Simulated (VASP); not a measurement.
# Structure of CoPdO₂

CoPdO₂, trigonal, space group R3̄m (No. 166), with a = 2.813 Å and c = 17.611 Å. Cell and atoms were relaxed with PBEsol in VASP.

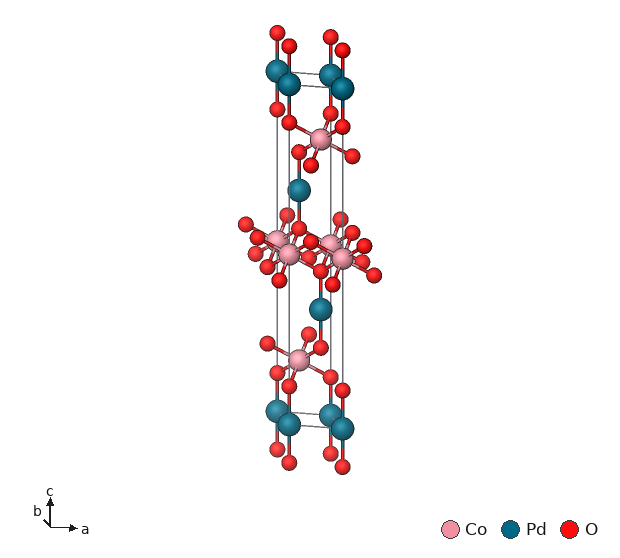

The frame is the conventional cell. Atoms beyond the cell are drawn where they complete the neighbours of those inside.

**How many O atoms surround each Co, and how are they arranged?** Six O, at the corners of a distorted octahedron, 1.88 Å away.

**By how many O atoms is Pd surrounded, and in which shape?** Two O, in a straight line, 1.98 Å away.

**And seen from O: to which atoms is it bound?** To three Co and one Pd.

Cost of the run (VASP, cell relaxation, PBEsol, spin-polarised, CoPdO2, 4 atoms, k-mesh 11×11×11, cutoff 560 eV): 13 min of wall time on 8 MPI ranks of Intel Xeon Platinum 8488C (Sapphire Rapids), shared host.
